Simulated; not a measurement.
# CdS: how pressure changes the gap

Hawleyite (CdS), cubic, space group F4̄3m (No. 216), a = 5.757 Å. The cell was relaxed at a row of set volumes; bands by the unnamed code with LDA.

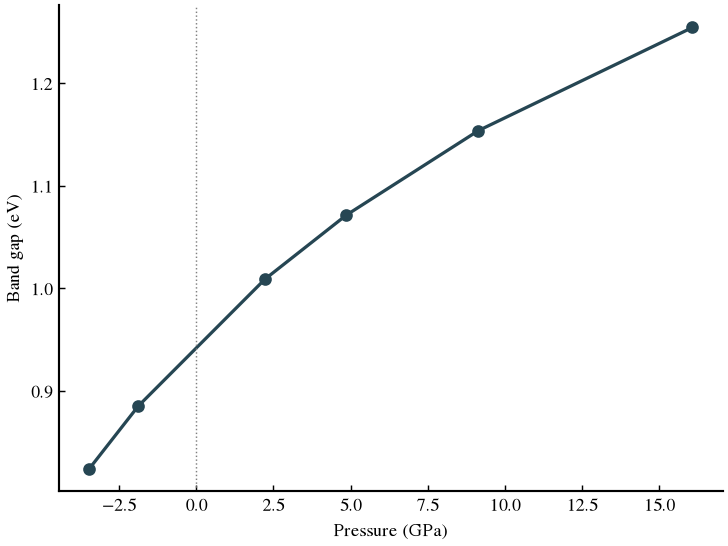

Near zero pressure the gap widens by about 30 meV/GPa. At 16.1 GPa it has come to 1.25 eV. The curve flattens towards high pressure. Negative pressure stands for a crystal that is stretched. The gap itself is probably too small, as LDA gaps mostly are. Spin–orbit coupling is left out. CdS usually takes another structure.

Values given without a source come from calculations.

Measured cost of this study's runs, whether or not they are used above (unnamed code, LDA, CdS, 2 atoms, cutoff 420 eV), all on 4 threads of Arm Neoverse V2, shared host:

| run | k-mesh | dense mesh | runs | wall time |
| --- | --- | --- | --- | --- |
| SCF | 6×6×6 | – | 1 | 2.9 s |
| cell relaxation | 8×8×8 | – | 2 | 1.3 to 1.8 s each |
| SCF | 8×8×8 | – | 6 | 0.53 to 0.65 s each |
| SCF, dense-mesh levels and bands, from a saved state | 8×8×8 | 14×14×14 | 5 | 2.1 to 2.5 s each |
| SCF and states at listed k-points, from a saved state | 8×8×8 | – | 6 | 1.8 to 2.2 s each |
| SCF, dense-mesh levels and bands, from a saved state | 8×8×8 | 16×16×16 | 1 | 2.5 s |
